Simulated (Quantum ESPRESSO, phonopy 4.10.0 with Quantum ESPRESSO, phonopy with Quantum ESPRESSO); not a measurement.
# CdS (Hawleyite): linear response and finite displacements, part 4 of 4

Do displaced supercells give the phonons of CdS (Hawleyite) that linear response gives?

Quantum ESPRESSO 7.5; DFT LDA, scalar-relativistic, plane waves, GBRV ultrasoft pseudopotentials.

So far. Step 13 (Modes along a direction of q (1 0 0)): The field moves one mode, from 245 to 293 cm⁻¹; the others stay. Step 15 (A changed mass): The top of the path falls from 308 to 229 cm⁻¹, a ratio of 0.74; a mode of that atom alone would give 0.71. The relaxed cell has a = 5.762 Å (conventional setting).

### Step 18. Force constants by phonopy

Forces over shifts give the constants, and symmetry fills in the rest; only wavevectors that fit the supercell are exact.

This step: DFT LDA, scalar-relativistic, plane waves, GBRV ultrasoft pseudopotentials (phonopy 4.10.0 with Quantum ESPRESSO 7.5).

phonons.py reads:

```python
import numpy as np
from ase.io import read
from phonopy import Phonopy
from phonopy.structure.atoms import PhonopyAtoms

cell = PhonopyAtoms(symbols=['Cd', 'S'],
                    cell=[[-2.88099008, 0.0, 2.88099008], [0.0, 2.88099008, 2.88099008], [-2.88099008, 2.88099008, 0.0]],
                    scaled_positions=[[0.0, 0.0, 0.0], [0.25, 0.25, 0.25]])
ph = Phonopy(cell, supercell_matrix=np.diag([2, 2, 2]), primitive_matrix=np.eye(3))
ph.generate_displacements(distance=0.01)
n = len(ph.supercells_with_displacements)
print('displaced supercells:', n, 'of', len(ph.supercell), 'atoms')
forces = np.array([read(f'disp-{i + 1:03d}.out', format='espresso-out').get_forces() for i in range(n)])
ph.forces = forces - forces.mean(axis=1, keepdims=True)
ph.produce_force_constants()
ph.symmetrize_force_constants()
ph.run_mesh([2, 2, 2], is_gamma_center=True)
for q, w, f in zip(ph.mesh.qpoints, ph.mesh.weights, ph.mesh.frequencies):
    print('q', np.round(q, 4), 'weight', w, 'THz', np.round(f, 3))
ph.run_mesh([15, 15, 15], is_gamma_center=True)
ph.run_thermal_properties(temperatures=[100, 300, 600, 900], cutoff_frequency=0.05)
for t, F, S, C in zip(*ph.thermal_properties.thermal_properties):
    print(f'T {t:.0f} K  F {F:.3f} kJ/mol  S {S:.3f} J/K/mol  Cv {C:.3f} J/K/mol')
```

The run is started by

```bash
$ python phonons.py
```

What it wrote:

```text
displaced supercells: 2 of 16 atoms
q [0. 0. 0.] weight 1 THz [-0.     0.     0.     7.354  7.354  7.354]
q [-0.5  0.   0. ] weight 4 THz [1.221 1.221 4.149 7.953 7.953 9.236]
q [-0.5 -0.5  0. ] weight 3 THz [1.571 1.571 4.546 8.622 8.622 8.898]
T 100 K  F 5.117 kJ/mol  S 28.858 J/K/mol  Cv 29.622 J/K/mol
T 300 K  F -5.458 kJ/mol  S 72.063 J/K/mol  Cv 46.100 J/K/mol
T 600 K  F -32.567 kJ/mol  S 105.176 J/K/mol  Cv 48.875 J/K/mol
T 900 K  F -67.307 kJ/mol  S 125.119 J/K/mol  Cv 49.428 J/K/mol
```

This step gave:

```yaml
mean_frequency: 179.7 cm⁻¹
debye_temperature_second_moment: 387 K
logarithmic_mean_frequency: 139.5 cm⁻¹
highest_optical_zone_centre_mode_no_lo_to_term: 245.3 cm⁻¹
lowest_optical_zone_centre_mode: 245.3 cm⁻¹
lowest_mode_on_the_q_mesh_acoustic_ones_at_the_zone_centre_apart: 40.74 cm⁻¹
zero_point_energy_per_atom: 33.42 meV
vibrational_entropy_at_300_k: 35.97 J/(mol atoms K)
```

No LO-TO term; unit eigenvectors of the mass-weighted matrix. The modes at Γ (shares of kinetic energy by element, %):

| mode | frequency (cm⁻¹) | symmetry | Cd % | S % |
| --- | --- | --- | --- | --- |
| 1 | 0.0 | T2 | 78 | 22 |
| 2 | 0.0 | T2 | 78 | 22 |
| 3 | 0.0 | T2 | 78 | 22 |
| 4 | 245.3 | T2 | 22 | 78 |
| 5 | 245.3 | T2 | 22 | 78 |
| 6 | 245.3 | T2 | 22 | 78 |

Frequencies (cm⁻¹) at each irreducible wavevector; negative means imaginary. Frequencies by wavevector:

| q (fractions) | star | mode 1 | mode 2 | mode 3 | mode 4 | mode 5 | mode 6 |
| --- | --- | --- | --- | --- | --- | --- | --- |
| 0 0 0 | 1 | 0 | 0 | 0 | 245.3 | 245.3 | 245.3 |
| -0.5 0 0 | 4 | 40.74 | 40.74 | 138.4 | 265.3 | 265.3 | 308.1 |
| -0.5 -0.5 0 | 3 | 52.41 | 52.41 | 151.7 | 287.6 | 287.6 | 296.8 |

Phonopy, LO-TO term from ph.x's tensors. Phonon branches along the path, in cm⁻¹:

| point | branch 1 | branch 2 | branch 3 | branch 4 | branch 5 | branch 6 |
| --- | --- | --- | --- | --- | --- | --- |
| Γ | 0 | 0 | 0 | 245 | 245 | 293 |
| X | 52 | 52 | 152 | 288 | 288 | 297 |
| U | 50 | 84 | 138 | 281 | 286 | 299 |
| jump to K | 50 | 84 | 138 | 281 | 286 | 299 |
| Γ | 0 | 0 | 0 | 245 | 245 | 293 |
| L | 41 | 41 | 138 | 265 | 265 | 308 |
| W | 64 | 85 | 134 | 282 | 289 | 298 |
| X | 52 | 52 | 152 | 288 | 288 | 297 |

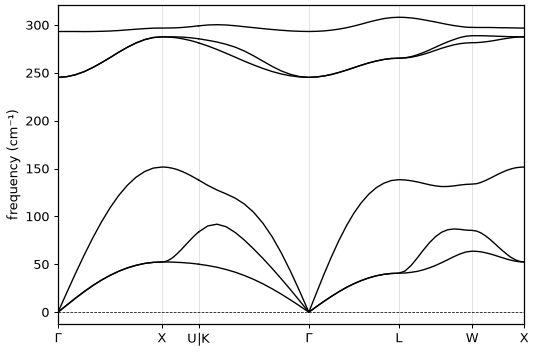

Phonon branches along the path.

The phonon density of states has structure finer than the step of the table below, so its rows give means over 20 cm⁻¹, whole bins alone (the curve runs from -10 to 327 cm⁻¹). Peaks (cm⁻¹: height): Cd 47.3: 0.0498, 132.1: 0.0524, 269.9: 0.0104, 297.5: 0.00835; S 280.5: 0.0677, 299.6: 0.0931.

Phonopy on the run's constants, 17x17x17 mesh, Gaussian sigma 2.4 cm-1. Phonon density of states against wavenumber; means over each step; values in 1/cm⁻¹/cell:

| wavenumber (cm⁻¹) | Cd | S |
| --- | --- | --- |
| 0 | 1.9e-4 | 5.3e-5 |
| 20 | 0.00425 | 0.00108 |
| 40 | 0.0329 | 0.00655 |
| 60 | 0.0290 | 0.00478 |
| 80 | 0.0202 | 0.00303 |
| 100 | 0.00509 | 7.5e-4 |
| 120 | 0.0169 | 0.00115 |
| 140 | 0.0231 | 6.1e-4 |
| 160 | 4.1e-4 | 1.6e-6 |
| 180 | 0 | 0 |
| 200 | 0 | 0 |
| 220 | 0 | 0 |
| 240 | 4.4e-4 | 0.00163 |
| 260 | 0.00636 | 0.0299 |
| 280 | 0.00702 | 0.0540 |
| 300 | 0.00419 | 0.0462 |

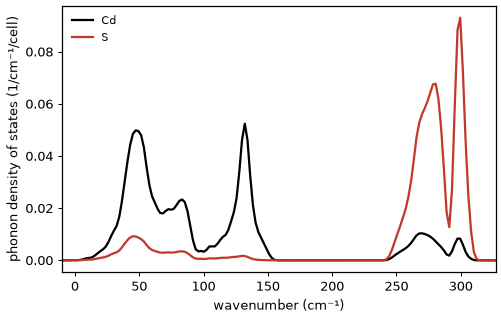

Phonon density of states against wavenumber.

Harmonic thermodynamic functions per atom, summed by phonopy over a mesh off the zone centre; melting is ignored. Thermodynamic functions:

| T (K) | F_vib (meV/atom) | S (J/mol-atom/K) | C_V (J/mol-atom/K) |
| --- | --- | --- | --- |
| 0 | 33.42 | 0 | 0 |
| 50 | 32.16 | 6.47 | 8.58 |
| 100 | 26.7 | 14.4 | 14.77 |
| 200 | 4.88 | 26.99 | 21.04 |
| 300 | -27.99 | 35.97 | 23.03 |
| 400 | -68.91 | 42.72 | 23.83 |
| 500 | -116.1 | 48.08 | 24.22 |
| 600 | -168.2 | 52.52 | 24.43 |
| 700 | -224.7 | 56.29 | 24.57 |
| 800 | -284.8 | 59.58 | 24.66 |
| 900 | -348.1 | 62.49 | 24.71 |
| 1000 | -414.2 | 65.09 | 24.76 |

The path and the densities of states were interpolated afterwards from the same force constants, with ph.x's ε∞ and Born charges for the LO-TO term.

### Step 19. The two compared: QE ph.x and QE displaced cells

Worked out from the results:

* root-mean-square difference: 0.43 cm⁻¹
* largest difference: 0.9 cm⁻¹
* root-mean-square difference on the path: 0.1 cm⁻¹
* largest difference on the path: 0.1 cm⁻¹

The 12 of 18 modes that differ most. Frequencies side by side:

| q (reciprocal lattice) | mode | QE ph.x (cm⁻¹) | QE displaced cells (cm⁻¹) |
| --- | --- | --- | --- |
| 0 0 0 | 1 | -8.07 | 0 |
| 0 0 0 | 2 | -8.07 | 0 |
| 0 0 0 | 3 | -8.07 | 0 |
| 0 0 0 | 4 | 245.2 | 245.3 |
| 0 0 -0.5 | 1 | 39.84 | 40.74 |
| 0 0 -0.5 | 2 | 39.84 | 40.74 |
| 0 0 -0.5 | 3 | 138.2 | 138.4 |
| 0 0 -0.5 | 4 | 265.1 | 265.3 |
| 0 0 -0.5 | 5 | 265.1 | 265.3 |
| 0 -0.5 -0.5 | 1 | 51.73 | 52.41 |
| 0 -0.5 -0.5 | 2 | 51.73 | 52.41 |
| 0 -0.5 -0.5 | 3 | 151.4 | 151.7 |

The two runs side by side. Further quantities:

| quantity | QE ph.x | QE displaced cells |
| --- | --- | --- |
| CPU time (s, shared host) | 780 | 2000 |

The interpolated bands of the two lie on top of each other.

At the solved wavevectors the largest difference (acoustic modes at Γ apart) is 0.3 % of the highest mode, but 2 % of the mode at 40 cm⁻¹ on which it sits.

### Step 20. Summary of results

```yaml
space_group_after_relaxation: F-43m
volume_per_atom: 23.9 Å³
gap_on_the_k_mesh: 0.905 eV
highest_optical_zone_centre_mode_no_lo_to_term: 245.3 cm⁻¹
highest_mode_moved_by_the_lo_to_term_probably_not_converged_in_the_k_mesh: 293.2 cm⁻¹
mean_high_frequency_dielectric_constant_probably_not_converged_in_the_k_mesh: 7.68
largest_born_charge_in_size_third_of_the_trace_probably_not_converged_in_the_k_mesh: 2.20 e
mean_static_dielectric_constant_probably_not_converged_in_the_k_mesh: 11.0
q_mesh: 2×2×2
lowest_mode_on_the_q_mesh_acoustic_ones_at_the_zone_centre_apart: 39.8 cm⁻¹
zero_point_energy_per_atom: 33.4 meV
heat_capacity_at_300_k: 23.0 J/(mol atoms K)
vibrational_entropy_at_300_k: 36.0 J/(mol atoms K)
imaginary_modes_on_the_q_mesh: none
```

**Reading.** QE ph.x and QE displaced cells agree to 0.90 cm⁻¹ (0.3 % of the highest mode compared) on all solved modes but the acoustic ones at Γ, without the LO-TO term. CdS (Hawleyite) is dynamically stable on the 2×2×2 mesh; its spectrum reaches 308 cm⁻¹. At the LDA level the optical modes of CdS (Hawleyite) at the zone centre (no LO-TO term) lie at 245 cm⁻¹. Along the directions run, the highest mode that the macroscopic field moves lies at 293 cm⁻¹. Lattice motion raises the mean dielectric constant from 7.677 to 10.97. ε∞, the Born charges and what follows from them are probably not converged in the k mesh. The Lyddane-Sachs-Teller relation holds: (ωLO/ωTO)² is 1.43 and ε₀/ε∞ is 1.43. QE ph.x took 2.6 times less CPU time on a shared host, ground state included. These are harmonic frequencies at zero temperature: anharmonic shifts and linewidths and thermal expansion are left out. The q mesh stands for a supercell only 8.1 Å across, so branches between the solved wavevectors are rough.

Measured cost of this study's runs, whether or not they are used above (LDA, CdS), on shared hosts:

| program | run | atoms | k-mesh | cutoff | q-mesh | supercell | hardware | runs | wall time |
| --- | --- | --- | --- | --- | --- | --- | --- | --- | --- |
| Quantum ESPRESSO's pw.x | SCF | 2 | 6×6×6 | 40 Ry | – | – | 4 MPI ranks of Arm Neoverse V2 | 1 | 2.3 s |
| Quantum ESPRESSO's pw.x | cell relaxation | 2 | 8×8×8 | 48 Ry | – | – | 4 MPI ranks of Arm Neoverse V2 | 2 | 23 to 29 s each |
| Quantum ESPRESSO's pw.x | SCF | 2 | 8×8×8 | 40 Ry | – | – | 4 MPI ranks of Arm Neoverse V2 | 1 | 4.2 s |
| Quantum ESPRESSO's ph.x | phonons by linear response | 2 | 8×8×8 | 40 Ry | 2×2×2 | – | 4 MPI ranks of Arm Neoverse V2 | 1 | 3.2 min |
| Quantum ESPRESSO's q2r.x | real-space force constants | 2 | 8×8×8 | 40 Ry | 2×2×2 | – | 1 thread of Arm Neoverse V2 | 1 | 0.45 s |
| Quantum ESPRESSO's matdyn.x | phonon dispersion | 2 | 8×8×8 | 40 Ry | 2×2×2 | – | 1 thread of Arm Neoverse V2 | 4 | 0.46 s each |
| Quantum ESPRESSO's matdyn.x | phonon density of states | 2 | 8×8×8 | 40 Ry | 2×2×2 | – | 1 thread of Arm Neoverse V2 | 1 | 2 s |
| Quantum ESPRESSO's dynmat.x | zone-centre modes, IR and Raman | 2 | 8×8×8 | 40 Ry | – | – | 1 thread of Arm Neoverse V2 | 3 | 0.45 s each |
| Quantum ESPRESSO's pw.x | SCF | 16 in the unit cell | 4×4×4 | 40 Ry | – | 2×2×2 | 1 thread of Arm Neoverse V2 | 2 | 17 to 18 min each |

Each time is that of one step. Some steps read the files of earlier runs, which need not all be listed here.

[Host names and launcher messages were left out of these logs when they were recorded.]

[Logs are printed without paths, hosts, clocks, repeated set-up lines and the standing remarks that a program may print on its own settings, such as how far it seeks lower states.]

[Hosts, paths, dates, database ids (printed as entryN), source tags and the programs' standing remarks are cut or masked in the printed files.]
